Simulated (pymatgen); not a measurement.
# X-ray and neutron powder patterns of VOF₃

VOF₃ in the orthorhombic space group Pna2₁, with a = 10.072 Å, b = 5.650 Å and c = 4.914 Å (computed by DFT). Both patterns were computed from this one structure by kinematic theory, for X-rays of 0.7293 Å and neutrons of 1 Å (nuclear scattering alone). The axis d doesn’t depend on the wavelength, so lines of the same planes stand at the same place.

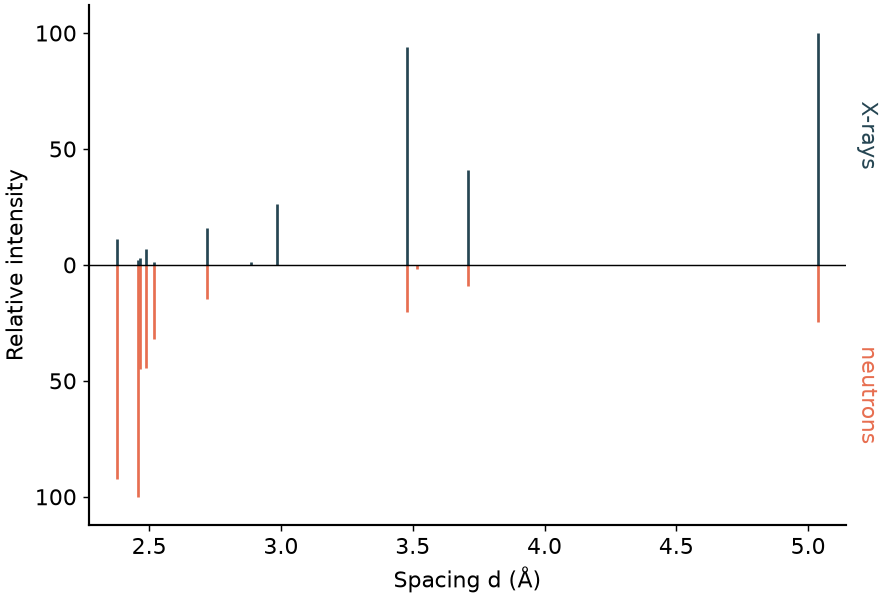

In the range that both cover, (200) (d = 5.036 Å) is the strongest line with X-rays and (002) (d = 2.457 Å) with neutrons. (002) goes from 2 % with X-rays to 100 % with neutrons. (200) goes from 100 % with X-rays to 24 % with neutrons. X-rays scatter from electrons, so V with 23 of them outweighs O with 8, and the atoms' scattering falls off towards small d. Neutrons scatter from nuclei, without such a fall-off, and with scattering lengths that have nothing to do with the number of electrons: −0.4 fm for V, 5.7 fm for F and 5.8 fm for O. The negative sign of V means a phase opposite to that of the other nuclei. The X-ray pattern was computed with the atoms at rest, the neutron pattern with B factors of 1.4 to 1.8 Å². Both patterns are scaled to their strongest line in the range shown; lines under about 1 % are missing. Whether VOF₃ takes this structure at room conditions isn't tested here.

Run times and hardware (pymatgen, VOF3), all on 1 thread of Arm Neoverse V2, shared host:

| run | wall time |
| --- | --- |
| X-ray powder pattern | 1.2 s |
| neutron powder pattern | 1.2 s |
